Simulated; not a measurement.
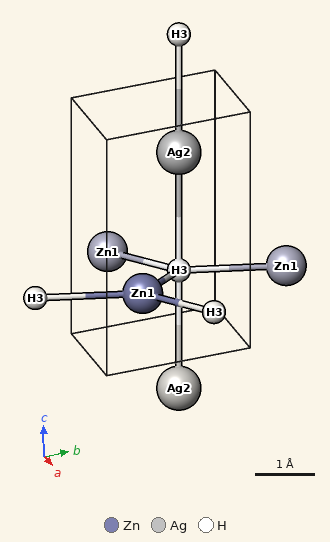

The structure as given in the input (ball-and-stick view of the cell of the calculation, set on other vectors, seen slightly off an axis; neighbours outside the cell are drawn fainter; atoms are numbered from 1 in the order of the input).

**Geometry relaxation of ZnAgH (part 1 of 2)**

- system: ZnAgH (P-6m2, 3 atoms in the cell)
- method: DFT, PBE, dispersion d3bjatm, plane waves, PAW, no spin polarisation

The structure derives from a Materials Project entry. Figures and captions count atoms from 1; the log counts them from 0 in places.

Input
```yaml
crystal:
  lattice:
    - [2.8247432424, -1.6308752458, 0.0093498491]
    - [2.8247432424, 1.6308752458, 0.0093498491]
    - [-0.0138111676, 0.0, 4.1697725459]
  atoms:
    - { symbol: Zn, position: [0.3333305004, 0.3333305004, 0.2500007146] }
    - { symbol: Ag, position: [0.6666642401, 0.6666642401, 0.7500006161] }
    - { symbol: H, position: [0.666664026, 0.666664026, 0.2500001674] }
basis:
  ecutwfc: 420
kpoints:
  mp_grid: { grid: [10, 10, 6] }
hamiltonian:
  xc: pbe
  dispersion: d3bjatm
scf:
  occupations: { method: gaussian, width: 0.1 }
output:
  forces: true
  eigenvalues: true
  stress: true
relax:
  adjacent_minimum: "off"
  f_tol: 0.025
  max_steps: 70
  cell: { stress_tol: 0.12 }
```

Run as:
```bash
dft run input.yaml --threads 2 --pin off --max-ram 5120MiB --backend cpu --events-out ev --progress --plain --runs-dir out
```

The program's output
```
Warning: the atoms were moved onto the symmetric positions of the space group found under crystal.symmetry.tolerance 1.0e-5 (fractional; no operation is sought that the atoms, as they stand in a round, miss by more than twice it, and no atom is moved by as much as it), and the run uses the moved positions. Before a round's move an operation carried an atom to 2.77e-6 Å from where it should land, the largest such distance. Atom 0 (counting from 0) moved farthest, by 1.63e-5 Å; the longest move in fractions of the cell, of whichever atom, is 0.40 of the tolerance, in 1 round. To run the atoms as typed, lower crystal.symmetry.tolerance until the operations that they miss are no longer found, or set crystal.symmetry.detect: false (a key that needs symmetry detection or time reversal refuses this as the deck is read). The positions used, in the order of the run's atom list: position: [0.3333333333333333, 0.3333333333333333, 0.25]; position: [0.6666666666666666, 0.6666666666666666, 0.75]; position: [0.6666666666666666, 0.6666666666666666, 0.25]; The lattice was moved too: crystal.lattice misses the space group found at crystal.symmetry.tolerance 1.0e-5 in a digit that the deck types, which is why this is a warning: making the lattice exact moves one of its numbers by a whole unit of that number's last typed decimal, or more. The operation that it misses by the most changes a squared length by the fraction 4.46e-6. The run uses the lattice that is a stretch of the typed one, with no rotation, onto the one that keeps every operation to a double's rounding (on a very oblique basis the stretch itself rounds by more); the deck's lattice vector that moved farthest moved by 4.65e-6 Å. To run the lattice as typed, set crystal.symmetry.tolerance under 2.22e-6, the least fraction by which an operation that the lattice misses changes a squared length (the same key also sets how far an atom may lie from its image, so lowering it can lose operations that the atoms keep only within it), or set crystal.symmetry.detect: false, as for the atoms. crystal.lattice made exact, in Å and degrees: [[2.8247432671054917, -1.6308752255181003, 0.009352997826247898], [2.8247432671054917, 1.6308752255181003, 0.009352997826247898], [-0.013806519748492401, -8.096650616092044e-24, 4.169772561292076]]. Pasted over the deck's crystal.lattice, beside positions in fractional coordinates, it runs the same cell (given as lengths and angles, that cell in the form's own orientation, a rigid turn of the misfit's size from the one run here, for which a checkpoint.post_process_only pass over this run's state can be refused: where this run relaxes nothing, give such a pass this deck's own crystal.lattice, as typed; behind a relaxation, as crystal.lattice, the state's own cell, identity.cell in its checkpoint.json), and a matrix so pasted ends this notice, except on a very skew basis of the lattice, where the rounding of the pasted numbers themselves can read as a misfit: the cell is then moved again, and that move is told again. The lattice as run is in this notice's lattice.as_run_ang field (Run.prep()["deck_notices"] in Python, the deck_notice line of an events file, deck_notices of dft run --dry-run=json, or deck_notices in record.json in the deck's checkpoint.write directory).
The last accepted step is kept in [file] (removed where the run ends without a failure and the disk answers)
Engine: dft, x86_64-unknown-linux-gnu
Pseudopotentials: kind: paw
Pseudopotential: Zn, paw, valence charge 12, recommended cutoff 420 eV (normal), Zn.paw
Pseudopotential: Ag, paw, valence charge 19, recommended cutoff 420 eV (normal), Ag.paw
Pseudopotential: H, paw, valence charge 1, recommended cutoff 420 eV (normal), H.paw
Functional definition: PBE
  parameter kappa = 0.804
  parameter beta = 0.06672455060314922
  exchange = pbe_x(kappa = kappa, mu = beta*pi^2/3)
  correlation = pbe_c(beta = beta)
Crystal: 3 atoms, lattice volume = 38.419 Å³
Basis set: ecut = 420 eV, 745 PW (Γ), exchange–correlation on 48×48×60 points (8 copies of the dense FFT grid, shifted against one another)
Bands: 20, of which v1, the nominal top of the filled ones, is band 16 counted from 1 (15 counted from 0)
Symmetry: 12 space group operations
Space group: P-6m2 (ITA 187), of the structure as read, at distance tolerance 3.4e-5 Å
k-points: 56 of 600 (time reversal used)
Non-local potential: Zn, projectors of the file, l = 0: 2, l = 1: 2, l = 2: 3, l = 3: 1
Non-local potential: Ag, projectors of the file, l = 0: 3, l = 1: 2, l = 2: 2, l = 3: 1
Non-local potential: H, projectors of the file, l = 0: 2, l = 1: 1
PAW form: soft (Blöchl's): semilocal exchange-correlation on the pseudo side does not see the compensation charge
PAW one-centre angular grid: Zn, 590 points (default); XC on 64 Gauss nodes
PAW one-centre angular grid: Ag, 590 points (default); XC on 64 Gauss nodes
PAW one-centre angular grid: H, 110 points (default); XC on 64 Gauss nodes
Initial density: superposition of atomic densities (neutral atoms: chi_scale 0, normalization atom), corrected by the library's trained network
Initial wavefunctions: pseudopotential atomic-orbital guess
Functional: x = pbe(κ = 0.804, μ = 0.2195149727645171), c = pbe(β = 0.06672455060314922)
SCF iter   1: F=—  HF=-10925.492404 eV  |F-HF|=—  |Δ(HF+E_count)|=         —  Δρ=3.38e-3  dr2=4.19e-3  ethr=1.77e-3  ⟨swp⟩=5.2  Hψ=4672  notcnv=0
preconditioner: auto → none  [insulator: Δε(μ)=0.132 eV  Ē_g=10.941 eV  σ=0.100 eV  W_gap=0.57  n_scr=8 (ndim 8)  ℏωp=29.3 eV  f_vac=0.000  D(μ)=0.29/eV (n_scr^D=0)  ε∞_Penn≈8.2]
SCF iter   2: F=—  HF=-10925.492926 eV  |F-HF|=—  |Δ(HF+E_count)|=   5.23e-4  Δρ=1.92e-3  dr2=7.35e-4  ethr=1.31e-5  ⟨swp⟩=2.1  Hψ=2218  notcnv=0
SCF iter   3: F=—  HF=-10925.492783 eV  |F-HF|=—  |Δ(HF+E_count)|=   1.44e-4  Δρ=8.46e-4  dr2=2.19e-4  ethr=2.30e-6  ⟨swp⟩=2.0  Hψ=1790  notcnv=0
SCF iter   4: F=—  HF=-10925.492801 eV  |F-HF|=—  |Δ(HF+E_count)|=   1.84e-5  Δρ=4.78e-4  dr2=7.12e-5  ethr=6.86e-7  ⟨swp⟩=2.1  Hψ=1685  notcnv=0
SCF iter   5: F=—  HF=-10925.492785 eV  |F-HF|=—  |Δ(HF+E_count)|=   1.63e-5  Δρ=1.22e-4  dr2=2.91e-6  ethr=2.22e-7  ⟨swp⟩=2.7  Hψ=1861  notcnv=0
SCF iter   6: F=—  HF=-10925.492788 eV  |F-HF|=—  |Δ(HF+E_count)|=   3.45e-6  Δρ=2.95e-5  dr2=1.47e-7  ethr=9.09e-9  ⟨swp⟩=2.0  Hψ=1734  notcnv=0
SCF iter   7: F=-10925.492788 eV  HF=-10925.492788 eV  |F-HF|=2.13e-9  |Δ(HF+E_count)|=   2.31e-7  Δρ=3.15e-6  dr2=1.78e-9  ethr=3.13e-10  ⟨swp⟩=5.1  Hψ=4719  notcnv=0
SCF 1 converged in 7 iterations: F = -10925.492788 eV  dr2 = 1.78e-9
  greatest PAW one-centre occupation: 1.000 electrons in one spin orbital (limit 2), on the Ag atom at site 1 (counted from 0), in its partial waves of l = 0
relax step   1: F+E_penalty+E_count = -10925.49278839 eV  Δ(F+E_penalty+E_count) = +0.000e0 eV  max|allowed force component| = 4.312e-17 eV/Å  Δτ_max = 0.0000 Å  P = -3.448 GPa  Ω = 38.419 Å³  (7 SCF iters, dr2 threshold 1.00e-7 eV, accepted)
Crystal: 3 atoms, lattice volume = 36.346 Å³
Basis set: ecut = 420 eV, 721 PW (Γ), exchange–correlation on 48×48×60 points (8 copies of the dense FFT grid, shifted against one another)
Initial density: handed on by an earlier stage of this run
Initial wavefunctions: those handed on with the density
iter 1 solved again at ethr=5.77e-5 eV; its pass at ethr=3.10e-3 eV (dr2=1.84e-2 eV) is discarded
SCF iter   1: F=—  HF=-10925.532640 eV  |F-HF|=—  |Δ(HF+E_count)|=         —  Δρ=6.54e-3  dr2=1.86e-2  ethr=5.77e-5  ⟨swp⟩=1.9  Hψ=6410  notcnv=0
preconditioner: auto → none  [insulator: Δε(μ)=0.112 eV  Ē_g=11.274 eV  σ=0.100 eV  W_gap=0.52  n_scr=8 (ndim 8)  ℏωp=30.2 eV  f_vac=0.000  D(μ)=0.30/eV (n_scr^D=0)  ε∞_Penn≈8.2]
SCF iter   2: F=—  HF=-10925.529538 eV  |F-HF|=—  |Δ(HF+E_count)|=   3.10e-3  Δρ=4.73e-3  dr2=7.72e-3  ethr=5.77e-5  ⟨swp⟩=2.1  Hψ=2060  notcnv=0
SCF iter   3: F=—  HF=-10925.527462 eV  |F-HF|=—  |Δ(HF+E_count)|=   2.08e-3  Δρ=9.59e-4  dr2=2.47e-4  ethr=2.41e-5  ⟨swp⟩=2.0  Hψ=1645  notcnv=0
SCF iter   4: F=—  HF=-10925.527398 eV  |F-HF|=—  |Δ(HF+E_count)|=   6.39e-5  Δρ=5.73e-4  dr2=7.95e-5  ethr=7.73e-7  ⟨swp⟩=2.0  Hψ=1886  notcnv=0
SCF iter   5: F=—  HF=-10925.527373 eV  |F-HF|=—  |Δ(HF+E_count)|=   2.49e-5  Δρ=1.03e-4  dr2=2.09e-6  ethr=2.49e-7  ⟨swp⟩=2.0  Hψ=1728  notcnv=0
SCF iter   6: F=-10925.527374 eV  HF=-10925.527374 eV  |F-HF|=1.03e-7  |Δ(HF+E_count)|=   5.68e-7  Δρ=3.44e-5  dr2=1.73e-7  ethr=9.37e-10  ⟨swp⟩=6.5  Hψ=5562  notcnv=0
SCF 2 converged in 6 iterations: F = -10925.527374 eV  dr2 = 1.73e-7
relax step   2: F+E_penalty+E_count = -10925.52737377 eV  Δ(F+E_penalty+E_count) = -3.459e-2 eV  max|allowed force component| = 6.345e-17 eV/Å  Δτ_max = 0.0000 Å  P = +0.581 GPa  Ω = 36.346 Å³  energy of the carried Pulay correction = +1.919e-3 eV  (6 SCF iters, dr2 threshold 3.00e-7 eV, accepted)
Crystal: 3 atoms, lattice volume = 36.312 Å³
Basis set: ecut = 420 eV, 711 PW (Γ), exchange–correlation on 48×48×60 points (8 copies of the dense FFT grid, shifted against one another)
iter 1 solved again at ethr=4.96e-7 eV; its pass at ethr=3.10e-3 eV (dr2=1.59e-4 eV) is discarded
SCF iter   1: F=—  HF=-10925.532158 eV  |F-HF|=—  |Δ(HF+E_count)|=         —  Δρ=9.38e-4  dr2=2.03e-4  ethr=4.96e-7  ⟨swp⟩=2.9  Hψ=7377  notcnv=0
preconditioner: auto → none  [metal: Δε(μ)=0.114 eV  Ē_g=11.338 eV  σ=0.100 eV  W_gap=0.50  n_scr=8 (ndim 8)  ℏωp=30.2 eV  f_vac=0.000  D(μ)=0.31/eV (n_scr^D=0)]
SCF iter   2: F=—  HF=-10925.532124 eV  |F-HF|=—  |Δ(HF+E_count)|=   3.33e-5  Δρ=4.99e-4  dr2=6.30e-5  ethr=4.96e-7  ⟨swp⟩=2.0  Hψ=1777  notcnv=0
SCF iter   3: F=—  HF=-10925.532113 eV  |F-HF|=—  |Δ(HF+E_count)|=   1.15e-5  Δρ=2.70e-4  dr2=1.84e-5  ethr=1.97e-7  ⟨swp⟩=2.0  Hψ=1767  notcnv=0
SCF iter   4: F=—  HF=-10925.532111 eV  |F-HF|=—  |Δ(HF+E_count)|=   1.48e-6  Δρ=1.24e-4  dr2=3.11e-6  ethr=5.74e-8  ⟨swp⟩=1.4  Hψ=1354  notcnv=0
SCF iter   5: F=-10925.532111 eV  HF=-10925.532111 eV  |F-HF|=9.25e-9  |Δ(HF+E_count)|=   2.38e-8  Δρ=3.00e-5  dr2=1.53e-7  ethr=9.37e-10  ⟨swp⟩=3.9  Hψ=5334  notcnv=0
SCF 3 converged in 5 iterations: F = -10925.532111 eV  dr2 = 1.53e-7
relax step   3: F+E_penalty+E_count = -10925.53211145 eV  Δ(F+E_penalty+E_count) = -4.738e-3 eV  max|allowed force component| = 5.915e-17 eV/Å  Δτ_max = 0.0000 Å  P = +0.389 GPa  Ω = 36.312 Å³  energy of the carried Pulay correction = +1.957e-3 eV  (5 SCF iters, dr2 threshold 3.00e-7 eV, accepted)
Crystal: 3 atoms, lattice volume = 36.314 Å³
Basis set: ecut = 420 eV, 687 PW (Γ), exchange–correlation on 48×48×60 points (8 copies of the dense FFT grid, shifted against one another)
iter 1 solved again at ethr=9.11e-7 eV; its pass at ethr=3.10e-3 eV (dr2=2.92e-4 eV) is discarded
SCF iter   1: F=—  HF=-10925.534441 eV  |F-HF|=—  |Δ(HF+E_count)|=         —  Δρ=1.22e-3  dr2=4.08e-4  ethr=9.11e-7  ⟨swp⟩=2.9  Hψ=7555  notcnv=0
preconditioner: auto → none  [insulator: Δε(μ)=0.139 eV  Ē_g=11.349 eV  σ=0.100 eV  W_gap=0.61  n_scr=8 (ndim 8)  ℏωp=30.2 eV  f_vac=0.000  D(μ)=0.29/eV (n_scr^D=0)  ε∞_Penn≈8.1]
SCF iter   2: F=—  HF=-10925.534419 eV  |F-HF|=—  |Δ(HF+E_count)|=   2.27e-5  Δρ=8.20e-4  dr2=2.03e-4  ethr=9.11e-7  ⟨swp⟩=2.1  Hψ=1856  notcnv=0
SCF iter   3: F=—  HF=-10925.534363 eV  |F-HF|=—  |Δ(HF+E_count)|=   5.62e-5  Δρ=3.57e-4  dr2=2.36e-5  ethr=6.33e-7  ⟨swp⟩=2.0  Hψ=1739  notcnv=0
SCF iter   4: F=—  HF=-10925.534364 eV  |F-HF|=—  |Δ(HF+E_count)|=   1.45e-6  Δρ=8.16e-5  dr2=1.04e-6  ethr=7.36e-8  ⟨swp⟩=2.2  Hψ=1816  notcnv=0
SCF iter   5: F=-10925.534364 eV  HF=-10925.534364 eV  |F-HF|=1.06e-7  |Δ(HF+E_count)|=   3.65e-7  Δρ=2.29e-5  dr2=1.06e-7  ethr=9.37e-10  ⟨swp⟩=6.9  Hψ=5898  notcnv=0
SCF 4 converged in 5 iterations: F = -10925.534364 eV  dr2 = 1.06e-7
relax step   4: F+E_penalty+E_count = -10925.53436431 eV  Δ(F+E_penalty+E_count) = -2.253e-3 eV  max|allowed force component| = 5.155e-17 eV/Å  Δτ_max = 0.0000 Å  P = +0.072 GPa  Ω = 36.314 Å³  energy of the carried Pulay correction = +1.964e-3 eV  (5 SCF iters, dr2 threshold 3.00e-7 eV, accepted)
Initial wavefunctions: pseudopotential atomic-orbital guess (no wavefunctions were taken with the density)
iter 1 solved again at ethr=5.06e-8 eV; its pass at ethr=3.10e-3 eV (dr2=1.62e-5 eV) is discarded
SCF iter   1: F=—  HF=-10925.532527 eV  |F-HF|=—  |Δ(HF+E_count)|=         —  Δρ=3.29e-4  dr2=3.35e-6  ethr=5.06e-8  ⟨swp⟩=3.0  Hψ=7802  notcnv=0
preconditioner: auto → none  [insulator: Δε(μ)=0.140 eV  Ē_g=11.352 eV  σ=0.100 eV  W_gap=0.61  n_scr=8 (ndim 8)  ℏωp=30.2 eV  f_vac=0.000  D(μ)=0.28/eV (n_scr^D=0)  ε∞_Penn≈8.1]
SCF iter   2: F=—  HF=-10925.532570 eV  |F-HF|=—  |Δ(HF+E_count)|=   4.31e-5  Δρ=1.88e-4  dr2=2.39e-6  ethr=1.05e-8  ⟨swp⟩=2.1  Hψ=1791  notcnv=0
SCF iter   3: F=—  HF=-10925.532591 eV  |F-HF|=—  |Δ(HF+E_count)|=   2.14e-5  Δρ=7.94e-5  dr2=1.19e-6  ethr=7.47e-9  ⟨swp⟩=2.0  Hψ=1760  notcnv=0
SCF iter   4: F=—  HF=-10925.532592 eV  |F-HF|=—  |Δ(HF+E_count)|=   4.69e-7  Δρ=1.37e-5  dr2=3.84e-8  ethr=3.71e-9  ⟨swp⟩=2.0  Hψ=1754  notcnv=0
SCF iter   5: F=—  HF=-10925.532592 eV  |F-HF|=—  |Δ(HF+E_count)|=   3.50e-8  Δρ=7.30e-6  dr2=2.96e-9  ethr=1.20e-10  ⟨swp⟩=2.1  Hψ=1536  notcnv=0
SCF iter   6: F=-10925.532592 eV  HF=-10925.532592 eV  |F-HF|=9.80e-10  |Δ(HF+E_count)|=   3.47e-8  Δρ=1.27e-6  dr2=1.04e-10  ethr=1.00e-12  ⟨swp⟩=3.0  Hψ=4551  notcnv=0
SCF 5 converged in 6 iterations: F = -10925.532592 eV  dr2 = 1.04e-10
relax step   5: F+E_penalty+E_count = -10925.53259186 eV  Δ(F+E_penalty+E_count) = +1.772e-3 eV  max|allowed force component| = 3.405e-17 eV/Å  Δτ_max = 0.0000 Å  P = +0.048 GPa  Ω = 36.314 Å³  stress off target by 6.71e-2 GPa  SCF on the basis re-selected at this cell (its energy is not comparable with the rows above)  (6 SCF iters)
```

Cost: the run behind this (3 atoms in its input) needed 7.1 s of wall time on 2 threads of AMD EPYC 9R14 (Zen 4), with a peak memory of 0.44 GiB. The host was shared, so the time is rough. The program was a development build.
